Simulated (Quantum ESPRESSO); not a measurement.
# Energy of CrSBr along an even scaling of the cell

System: CrSBr (Pmmn, 6 atoms in the cell).
Method: Kohn-Sham DFT of a periodic cell, PBEsol, GBRV 1.5 PBEsol, spin-polarised (Quantum ESPRESSO 7.5).

The 7 runs differ only in the geometry, by an even scaling of the cell at fixed fractional positions. The structure derives from a Materials Project entry.

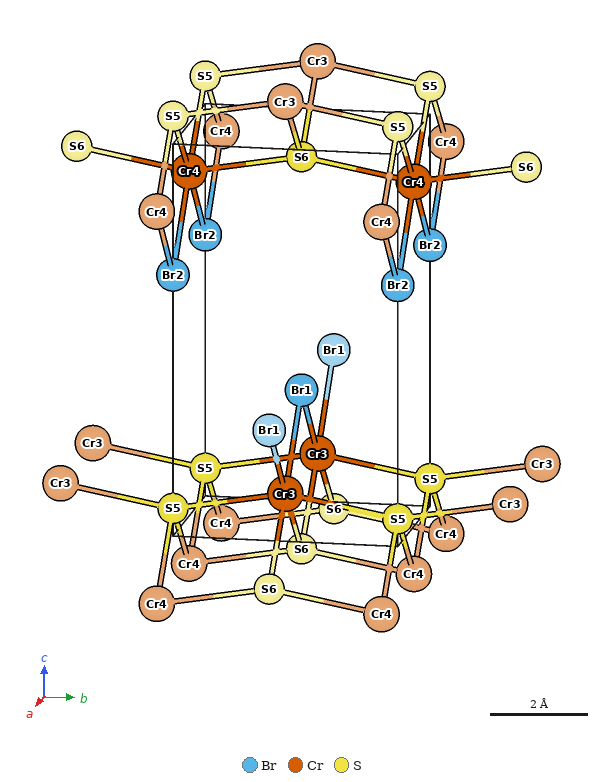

Figure 1. The structure of run 4 (ball-and-stick view of the cell of the calculation, seen slightly off an axis; neighbours outside the cell are drawn fainter; atoms are numbered from 1 in the order of the input). An atom can appear more than once, as a periodic image.

## Input of run 4
```
&CONTROL
  calculation = 'scf'
  prefix = 'pwscf'
  outdir = './tmp'
  pseudo_dir = './pseudo'
  tstress = .true.
  disk_io = 'nowf'
/
&SYSTEM
  ibrav = 0
  nat = 6
  ntyp = 3
  ecutwfc = 45
  ecutrho = 360
  nbnd = 40
  occupations = 'smearing'
  smearing = 'fd'
  degauss = 0.00367493
  nspin = 2
  starting_magnetization(1) = 0
  starting_magnetization(2) = 0.2143
  starting_magnetization(3) = 0
/
&ELECTRONS
  conv_thr = 1.2d-09
  electron_maxstep = 120
  mixing_beta = 0.3
/
ATOMIC_SPECIES
Br    79.9040 br_pbesol_v1.4.uspp.F.UPF
Cr    51.9961 cr_pbesol_v1.5.uspp.F.UPF
S     32.0600 s_pbesol_v1.4.uspp.F.UPF
CELL_PARAMETERS angstrom
   3.5404561400    0.0000000000    0.0000000000
   0.0000000000    4.7554718500    0.0000000000
   0.0000000000    0.0000000000    8.3940423500
ATOMIC_POSITIONS crystal
Br     0.5000000000    0.5000000000    0.3340421400
Br     0.0000000000    0.0000000000    0.6659578600
Cr     0.0000000000    0.5000000000    0.1212566000
Cr     0.5000000000    0.0000000000    0.8787434000
S      0.0000000000    0.0000000000    0.0704985700
S      0.5000000000    0.5000000000    0.9295014300
K_POINTS automatic
4 3 2 0 0 0
```

Command:
```bash
OMP_NUM_THREADS=1 mpirun -n 2 pw.x -in pw.in > pw.out
```

Run 2 differs from it as follows:
```diff
-   3.5404561400    0.0000000000    0.0000000000
-   0.0000000000    4.7554718500    0.0000000000
-   0.0000000000    0.0000000000    8.3940423500
+   3.4926062724    0.0000000000    0.0000000000
+   0.0000000000    4.6912008382    0.0000000000
+   0.0000000000    0.0000000000    8.2805954384
```

## Results, with one run withheld

```csv
run,volume per atom (Å³),"free energy per atom, from the lowest run given (meV)",pressure (GPa),gap on the mesh (eV)
1,22.141,0.09,1.56,0.25
2,22.612,?,?,?
3,23.083,0.00,−1.46,0.22
4,23.554,6.13,−2.73,0.20
5,24.026,15.80,−3.86,0.18
6,24.497,28.61,−4.87,0.17
7,24.968,44.20,−5.76,0.15
```

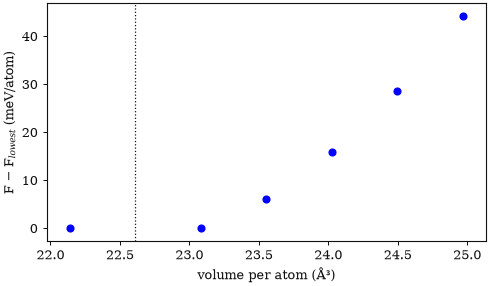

Figure 2. Free energy per atom of the runs given; the dotted line marks run 2.

Fit the runs given and predict run 2.

A cubic polynomial in V^(−2/3) (the Birch–Murnaghan form), fitted to the 6 runs given, misses them by at most 0.01 meV per atom. With x = V^(−2/3) − 0.12127 Å⁻², it reads F = 8.3701 − 5522.9 x + 7.1699e+05 x² + 1.617e+06 x³ (meV per atom). At run 2 it gives −2.17 meV per atom, and the run itself gives −2.18. The slope of the fit gives a pressure −dF/dV of −0.01 GPa there, and the run prints −0.04 GPa. The fit has its minimum at 22.608 Å³ per atom, where V d²F/dV² gives 72.5 GPa. Cell shape and fractional positions are held, so this is the stiffness under even scaling; the relaxed bulk modulus wasn't computed and can be far lower in a crystal of layers, chains or molecules like this one. The gap on the mesh goes, without turning, from 0.25 eV in run 1 to 0.15 eV in run 7; run 2 has 0.24 eV. These are gaps of this functional on this mesh, which can miss the band edges; they aren't the measured gap.

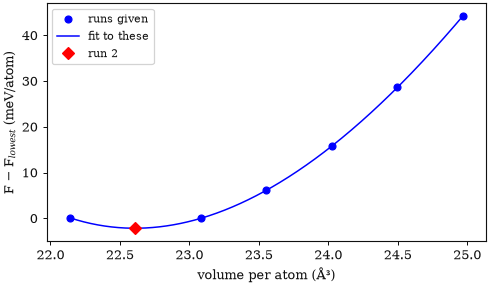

Figure 3. The fit and the withheld run.

## Some lines of the output (run 2)
```
[...]
     total energy              =    -480.14554582 Ry
     total energy              =    -480.14626180 Ry
     total energy              =    -480.14636831 Ry
     total energy              =    -480.14638216 Ry
     total energy              =    -480.14638645 Ry
     total energy              =    -480.14638738 Ry
     total energy              =    -480.14638773 Ry
     total energy              =    -480.14638788 Ry
     total energy              =    -480.14638794 Ry
     the Fermi energy is     6.2502 ev
!    total energy              =    -480.14638799 Ry
     The total energy is F=E-TS. E is the sum of the following terms:
     Computing stress (Cartesian axis) and pressure
          total   stress  (Ry/bohr**3)                   (kbar)     P=       -0.37
```

Notes on the run: negative rho. Points of doubt noted for this run: coarse mesh. Semilocal DFT without U tends to delocalise the d electrons of such compounds and to underestimate the gap.

Run times: 7 timed runs behind this (PBEsol single point; inputs of 6 atoms) needed 77 s to 2 min of wall time each (median 1.8 min), on 2 MPI ranks of AMD EPYC 7R43 (Zen 3). The hosts were shared, so the times are rough.
